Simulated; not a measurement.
**C2H5BBrF: single points with varied inputs**

How do the results and run time of C2H5BBrF respond when the settings are drawn wide?

Program: an electronic-structure code, Gaussian basis. Level of theory: the settings change from run to run. These are calculated values, not measurements.

### 1 The molecule

An earlier PBE0-D4 in a triple-zeta def2 set relaxation fixed the geometry.

SMILES `CCB(F)Br`, 10 atoms, charge 0, spin multiplicity 1.

Atoms are counted from 1 here; the program's logs count them from 0.

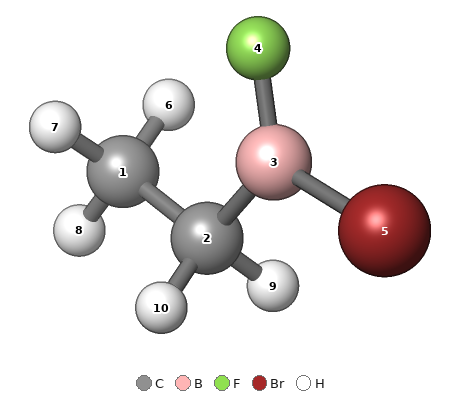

The geometry (carbon grey, boron pink, fluorine green, bromine red, hydrogen white); atoms are numbered from 1 in the order of the file.

### 2 wB97X-V/cc-pVDZ

Options: charge +1, multiplicity 2, a grid of angular degree 23.

Contents of in.yaml:

```yaml
crystal:
  periodic: [false, false, false]
  atoms:
    - {symbol: C, position_ang: [-1.216932, -0.359124, 0.029331]}
    - {symbol: C, position_ang: [0.294879, -0.456013, -0.137716]}
    - {symbol: B, position_ang: [1.079756, 0.863492, 0.112509]}
    - {symbol: F, position_ang: [0.480865, 1.985366, 0.453720]}
    - {symbol: Br, position_ang: [2.998484, 0.941301, -0.060446]}
    - {symbol: H, position_ang: [-1.647660, 0.369485, -0.660528]}
    - {symbol: H, position_ang: [-1.486489, -0.045452, 1.039890]}
    - {symbol: H, position_ang: [-1.698057, -1.320671, -0.159777]}
    - {symbol: H, position_ang: [0.560156, -0.810356, -1.141870]}
    - {symbol: H, position_ang: [0.717998, -1.219229, 0.527889]}
basis:
  gaussian: {orbitals: cc-pVDZ, final_grid: {core_spheres: 8, valence_spheres: 7, degree: 23}}
total_charge: 1
magnetization: {spin_polarized: true, initial_magnetization: 1}
hamiltonian: {xc: {name: wB97X-V}}
output: {forces: true}
```

The run is started by

```console
$ dft run in.yaml --threads 4 --pin off --events-out ev --progress --plain --max-ram 10444MiB
```

Standard output, cut to the lines that bear on the results:

```text
Functional definition: wB97X-V
  name "wB97X-V"
  cite "Mardirossian & Head-Gordon, Phys. Chem. Chem. Phys. 16, 9904 (2014) doi:10.1039/C3CP54374A"
  cite "Becke, J. Chem. Phys. 107, 8554 (1997) doi:10.1063/1.475007"
  cite "Vydrov & Van Voorhis, J. Chem. Phys. 133, 244103 (2010) doi:10.1063/1.3521275"
[...]
      + integral(e_c_pw_opposite_spin*poly(b97_u_opposite, cos0, cos1)) + vv10(b, c)
1051 factors; integrals over basis functions are off by at most 1.1e-3 eV
295 factors; integrals over basis functions are off by at most 4.4e-6 eV
[...]
mean field -75578.52459362 eV, -2777.4595498517 hartree, gradient 7.9e-7 eV, S^2 0.753881; 4 other end points of the search recorded, 0 dependent functions left out
[...]
reference -75578.52459196 eV, -2777.4595497908 hartree; 33, 32 occupied and 75, 76 virtual orbitals, 1051 factors
Total energy: -75578.52459196 eV, -2777.4595497908 hartree
Atom 0 at    -1.216932    -0.359124     0.029331 Å, force    -0.104158     1.065642     0.268951 eV/Å
Atom 1 at     0.294879    -0.456013    -0.137716 Å, force     0.598605    -1.290194    -0.383425 eV/Å
Atom 2 at     1.079756     0.863492     0.112509 Å, force    -1.834277     1.294509     0.514501 eV/Å
Atom 3 at     0.480865     1.985366     0.453720 Å, force     0.446142    -0.179235    -0.091262 eV/Å
Atom 4 at     2.998484     0.941301    -0.060446 Å, force     0.682630    -0.241208    -0.130223 eV/Å
Atom 5 at    -1.647660     0.369485    -0.660528 Å, force    -0.140797     0.170755    -0.226721 eV/Å
Atom 6 at    -1.486489    -0.045452     1.039890 Å, force    -0.088189     0.043012     0.300419 eV/Å
Atom 7 at    -1.698057    -1.320671    -0.159777 Å, force     0.166695    -0.490851    -0.136642 eV/Å
Atom 8 at     0.560156    -0.810356    -1.141870 Å, force     0.106227    -0.120459    -0.342388 eV/Å
Atom 9 at     0.717998    -1.219229     0.527889 Å, force     0.167122    -0.251970     0.226790 eV/Å
Dipole moment:     0.087416    -0.320194    -0.088212 e Å
```

It took 12 s on 4 threads of Arm Neoverse V2, shared host.

Largest force 2.303 eV/Å, ⟨S²⟩ 0.754.

### 3 wB97M-V/cc-pVDZ

Edit in.yaml of step 2 so:

```diff
@@ -14,6 +14,3 @@
 basis:
-  gaussian: {orbitals: cc-pVDZ, final_grid: {core_spheres: 8, valence_spheres: 7, degree: 23}}
-total_charge: 1
-magnetization: {spin_polarized: true, initial_magnetization: 1}
-hamiltonian: {xc: {name: wB97X-V}}
-output: {forces: true}
+  gaussian: {orbitals: cc-pVDZ}
+hamiltonian: {xc: {name: wB97M-V}}
```

Same command.

Standard output, cut to the lines that bear on the results:

```text
Functional definition: wB97M-V
  name "wB97M-V"
  cite "Mardirossian & Head-Gordon, J. Chem. Phys. 144, 214110 (2016) doi:10.1063/1.4952647"
  cite "Becke, J. Chem. Phys. 107, 8554 (1997) doi:10.1063/1.475007"
  cite "Vydrov & Van Voorhis, J. Chem. Phys. 133, 244103 (2010) doi:10.1063/1.3521275"
  # Of w^i u^j: cxij and so on, Table III.
[...]
  gx(w, u) = 1 - cx + cx01*u + cx10*w
  gss(w, u) = css00 + css04*u^4 + css10*w + css20*w^2 + css43*w^4*u^3
  gos(w, u) = cos00 + cos10*w + (cos20 + cos21*u)*w^2 + (cos60 + cos61*u)*w^6
[...]
      + integral(e_c_pw_mod_opposite_spin*gos(b97_w_opposite, b97_u_opposite)) + vv10(b, c)
1051 factors; integrals over basis functions are off by at most 1.1e-3 eV
295 factors; integrals over basis functions are off by at most 4.4e-6 eV
[...]
mean field -75591.29930008 eV, -2777.9290116550 hartree, gradient 3.2e-5 eV, S^2 0.000000; 0 other end points of the search recorded, 0 dependent functions left out
reference -75591.29933896 eV, -2777.9290130838 hartree; 33, 33 occupied and 75, 75 virtual orbitals, 1051 factors
Total energy: -75591.29933896 eV, -2777.9290130838 hartree
```

It took 4 s on 4 threads of Arm Neoverse V2, shared host.

### 4 RPA/cc-pVTZ-DK

Set apart from the defaults: charge +1, multiplicity 2, high accuracy.

Edit in.yaml of step 3 so:

```diff
@@ -14,3 +14,7 @@
 basis:
-  gaussian: {orbitals: cc-pVDZ}
-hamiltonian: {xc: {name: wB97M-V}}
+  gaussian: {orbitals: cc-pVTZ-DK}
+total_charge: 1
+magnetization: {spin_polarized: true, initial_magnetization: 1}
+hamiltonian: {xc: {name: HF}}
+correlation: {method: rpa}
+accuracy: high
```

Launched as before.

Standard output, cut to the lines that bear on the results:

```text
Functional definition: HF
  name "HF"
  cite "Fock, Z. Phys. 61, 126 (1930) doi:10.1007/BF01340294"
  parent pbe
[...]
4051 factors; integrals over basis functions are off by at most 1.6e-8 eV
[...]
mean field -76386.75572841 eV, -2807.1614962165 hartree, gradient 2.6e-8 eV, S^2 0.759354; 8 other end points of the search recorded, 0 dependent functions left out
13 core orbitals not correlated: weight in the atoms' cores, before any rotation towards them, 1.000 or more for the frozen orbitals, at most 0.000 for the correlated occupied ones
reference -76386.75572841 eV, -2807.1614962165 hartree; 20, 19 occupied and 200, 201 virtual orbitals, 4051 factors
Total energy: -76415.63023010 eV, -2808.2226145817 hartree
Relativity: scalar
```

Run time: 44 s. Hardware: 4 threads of Arm Neoverse V2, shared host; peak memory 2 GiB.

⟨S²⟩ 0.759.

### 5 LC-wPBE/STO-3G

Options: charge -1, multiplicity 2, atoms shaken by 0.15 Å, high accuracy.

Contents of in.yaml:

```yaml
crystal:
  periodic: [false, false, false]
  atoms:
    - {symbol: C, position_ang: [-1.268492, 0.019798, 0.045868]}
    - {symbol: C, position_ang: [0.264580, -0.176960, -0.212489]}
    - {symbol: B, position_ang: [0.993882, 0.691422, 0.069121]}
    - {symbol: F, position_ang: [0.536826, 2.239790, 0.508222]}
    - {symbol: Br, position_ang: [3.099796, 0.900948, -0.177223]}
    - {symbol: H, position_ang: [-1.644843, 0.443420, -0.814356]}
    - {symbol: H, position_ang: [-1.541812, -0.044014, 0.984506]}
    - {symbol: H, position_ang: [-1.843710, -1.195788, -0.000259]}
    - {symbol: H, position_ang: [0.414922, -0.892694, -1.269454]}
    - {symbol: H, position_ang: [0.671814, -1.022631, 0.694636]}
basis:
  gaussian: {orbitals: STO-3G}
total_charge: -1
magnetization: {spin_polarized: true, initial_magnetization: 1}
hamiltonian: {xc: {name: LC-wPBE}}
accuracy: high
output: {forces: true}
```

Same command.

Standard output, cut to the lines that bear on the results:

```text
Functional definition: LC-wPBE
  name "LC-wPBE"
  cite "Vydrov & Scuseria, J. Chem. Phys. 125, 234109 (2006) doi:10.1063/1.2409292"
  cite "Heyd & Scuseria, J. Chem. Phys. 120, 7274 (2004) doi:10.1063/1.1668634"
  cite "Ernzerhof & Perdew, J. Chem. Phys. 109, 3313 (1998) doi:10.1063/1.476928"
  cite "Perdew, Burke & Ernzerhof, Phys. Rev. Lett. 77, 3865 (1996) doi:10.1103/PhysRevLett.77.3865"
  parent pbe
[...]
779 factors; integrals over basis functions are off by at most 1.6e-8 eV
328 factors; integrals over basis functions are off by at most 1.6e-9 eV
[...]
mean field -74731.01920611 eV, -2746.3143013204 hartree, gradient 6.4e-8 eV, S^2 0.767383; 0 other end points of the search recorded, 0 dependent functions left out
[...]
reference -74731.01920611 eV, -2746.3143013204 hartree; 34, 33 occupied and 9, 10 virtual orbitals, 779 factors
Total energy: -74731.01920611 eV, -2746.3143013204 hartree
Atom 0 at    -1.268492     0.019798     0.045868 Å, force     1.735587   -10.223928    -4.764608 eV/Å
Atom 1 at     0.264580    -0.176960    -0.212489 Å, force   -14.926652   -24.791496    -4.728168 eV/Å
Atom 2 at     0.993882     0.691422     0.069121 Å, force    17.887457    30.626945     6.922348 eV/Å
Atom 3 at     0.536826     2.239790     0.508222 Å, force     1.462427    -5.468660    -1.688638 eV/Å
Atom 4 at     3.099796     0.900948    -0.177223 Å, force    -2.072154    -0.694960     0.261514 eV/Å
Atom 5 at    -1.644843     0.443420    -0.814356 Å, force    -2.153296     2.692282    -1.320744 eV/Å
Atom 6 at    -1.541812    -0.044014     0.984506 Å, force    -1.722432     3.085459     6.470693 eV/Å
Atom 7 at    -1.843710    -1.195788    -0.000259 Å, force     2.398272     4.030245    -1.174933 eV/Å
Atom 8 at     0.414922    -0.892694    -1.269454 Å, force    -0.752863     1.429336     2.462382 eV/Å
Atom 9 at     0.671814    -1.022631     0.694636 Å, force    -1.856346    -0.685223    -2.439847 eV/Å
Dipole moment:     0.059150    -0.127217    -0.027218 e Å
```

It took 2.6 s on 4 threads of Arm Neoverse V2, shared host.

Largest force 36.137 eV/Å, ⟨S²⟩ 0.767.

### 6 wB97/cc-pVDZ

Options: unrestricted orbitals.

Contents of in.yaml:

```yaml
crystal:
  periodic: [false, false, false]
  atoms:
    - {symbol: C, position_ang: [-1.216932, -0.359124, 0.029331]}
    - {symbol: C, position_ang: [0.294879, -0.456013, -0.137716]}
    - {symbol: B, position_ang: [1.079756, 0.863492, 0.112509]}
    - {symbol: F, position_ang: [0.480865, 1.985366, 0.453720]}
    - {symbol: Br, position_ang: [2.998484, 0.941301, -0.060446]}
    - {symbol: H, position_ang: [-1.647660, 0.369485, -0.660528]}
    - {symbol: H, position_ang: [-1.486489, -0.045452, 1.039890]}
    - {symbol: H, position_ang: [-1.698057, -1.320671, -0.159777]}
    - {symbol: H, position_ang: [0.560156, -0.810356, -1.141870]}
    - {symbol: H, position_ang: [0.717998, -1.219229, 0.527889]}
basis:
  gaussian: {orbitals: cc-pVDZ}
magnetization: {spin_polarized: true, initial_magnetization: 0}
hamiltonian: {xc: {name: wB97}}
```

Same command.

Standard output, cut to the lines that bear on the results:

```text
Functional definition: wB97
  name "wB97"
  cite "Chai & Head-Gordon, J. Chem. Phys. 128, 084106 (2008) doi:10.1063/1.2834918"
  cite "Becke, J. Chem. Phys. 107, 8554 (1997) doi:10.1063/1.475007"
[...]
  # The coefficients of nought are those of the uniform gas.
[...]
      + integral(e_c_pw_opposite_spin*poly(b97_u_opposite, 1, cos1, cos2, cos3, cos4))
1300 factors; their error is unknown
396 factors; integrals over basis functions are off by at most 1.5e-5 eV
[...]
mean field -75600.67113667 eV, -2778.2734202971 hartree, gradient 3.9e-5 eV, S^2 0.000000; 0 other end points of the search recorded, 0 dependent functions left out
reference -75600.67112800 eV, -2778.2734199786 hartree; 33, 33 occupied and 75, 75 virtual orbitals, 1300 factors
Total energy: -75600.67112800 eV, -2778.2734199786 hartree
```

Wall time 3.9 s (4 threads of Arm Neoverse V2, shared host).

⟨S²⟩ 0.000.

(Continued in part 2 of 2.)
